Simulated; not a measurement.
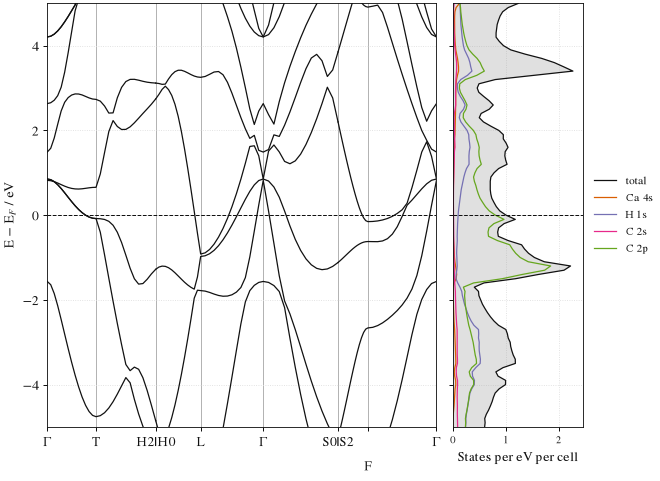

Band structure and density of states. Energies are counted from the Fermi level. The partial curves are projected on Löwdin-orthogonalised atomic shells; they sum to less than the total at higher energies, where shells without a projector contribute.

Question: Which Bravais lattice do the labels of the path belong to?

Answer: A rhombohedral lattice: the path Γ–T–H2|H0–L–Γ–S0|S2–F–Γ runs through the special points of its Brillouin zone.

System: CaH$_{2}$C, space group R-3m, 4 atoms in the cell.

Space group R-3m:H (No. 166). a = 3.337 Å, b = 3.337 Å, c = 10.736 Å, α = 90.00°, β = 90.00°, γ = 120.00°
| atom | site | symmetry | x | y | z |
| --- | --- | --- | --- | --- | --- |
| Ca | 3b | -3m | 0.6667 | 0.3333 | 0.8333 |
| H | 6c | 3m | 0.0000 | 0.0000 | 0.7072 |
| C | 3a | -3m | 0.0000 | 0.0000 | 0.0000 |

DFT PBE, scalar-relativistic, plane waves, PAW, no spin polarisation, 18×18×18 k mesh, 420 eV cutoff, Gaussian smearing of 0.1 eV.

Question: Does this material conduct, going by its bands?

Answer: A metal: 3 bands cross the Fermi level along this path.

Question: What carries the states at the Fermi level?

Answer: By projected weight, the states within 0.3 eV of the Fermi level are C 2p (85 %).

Question: What is the density of states at the Fermi level?

Answer: The density of states at the Fermi level is about 0.97 per eV and cell (mean within 0.25 eV), or 0.24 per atom.

The structure is an invented one, so it need not be a known or stable phase.

Run time: the PBE single point behind this (4 atoms in its input) took 2.6 min of wall time on one thread of Intel Xeon at 2.5 GHz (Skylake/Cascade Lake), with a peak memory of 0.68 GiB. Launch command: `dft run input.yaml --threads 1 --pin off --max-ram 2560MiB --backend cpu --events-out ev --progress --plain --runs-dir out`. The host was shared, so the time is rough. The program was a development build.
